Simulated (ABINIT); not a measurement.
# Si: how lattice vibrations change the gap

Si, cubic, space group Fd3̄m (No. 227), with a = 5.427 Å. The shift comes from the electron–phonon self-energy, computed by ABINIT with PBE and summed on 32 × 32 × 32 phonon wavevectors, taken at the Kohn–Sham energies.

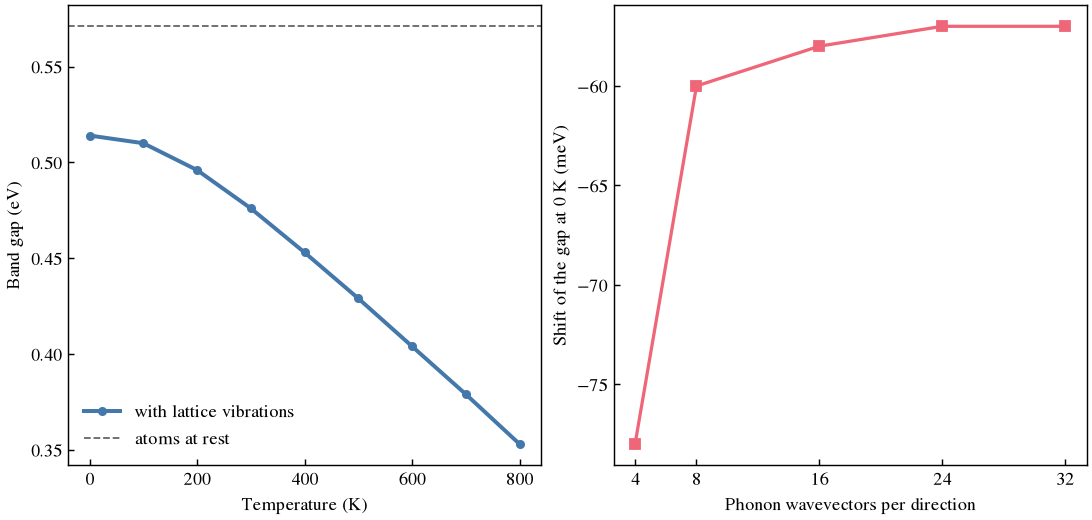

Even at 0 K the zero-point motion lowers the gap by 57 meV. At 300 K the shift is −95 meV. The right panel follows the shift at 0 K from −78 meV on the coarsest mesh of phonon wavevectors to −57 meV on the finest. Above about 500 K the curve is nearly straight, with a slope of −0.25 meV/K. Thermal expansion is left out, and the gap of the resting crystal, 0.57 eV, is that of PBE, which is too small as a rule.

The crystal structure behind this run, an ordinary form of Si, was measured under non-ambient conditions.

Measured cost of this study's runs, whether or not they are used above (ABINIT, PBE, Si, 2 atoms, cutoff 18 Ha, q-mesh 4×4×4), all on 5 MPI ranks of Intel Xeon at 2.80GHz (Skylake/Cascade Lake), shared host:

| run | k-mesh | dense mesh | wall time |
| --- | --- | --- | --- |
| phonons and first-order potentials by linear response | 8×8×8 | – | 10 min |
| electron-phonon self-energy | 32×32×32 | 32×32×32 | 3.6 min |

Each time is that of one step. Some steps read the files of earlier runs, which need not all be listed here.
